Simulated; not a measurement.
# A hop: V_H in BaH₂

An H vacancy in BaH₂ (Pnma), in a supercell of 48 atoms with charge +1. A path for an H atom between two relaxed sites was found by the nudged elastic band method with five images, the highest of which climbs to the saddle (LDA). Points are images; the line only guides the eye.

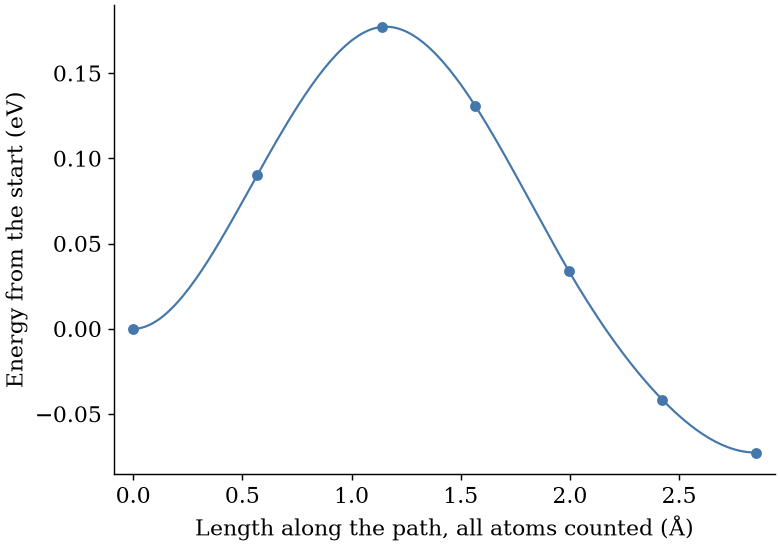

The barrier is 0.18 eV forwards and 0.25 eV back; the end lies 0.07 eV below the start. At the highest image the moving H atom is 2.51 Å from its nearest neighbour, a Ba atom, against 2.54 Å at the start. With an assumed attempt frequency of 10¹³ per second, that means about 7.6 × 10¹¹ hops per second at 800 K. Charged cells stand in a uniform background.

Unless a measurement is named, the values are calculated.

Cost of the run (nudged elastic band, LDA, Ba16H31, 47 atoms, charge +1, k-mesh 1×1×1, cutoff 420 eV): 4.7 min of wall time on 4 threads of Arm Neoverse V1, shared host.
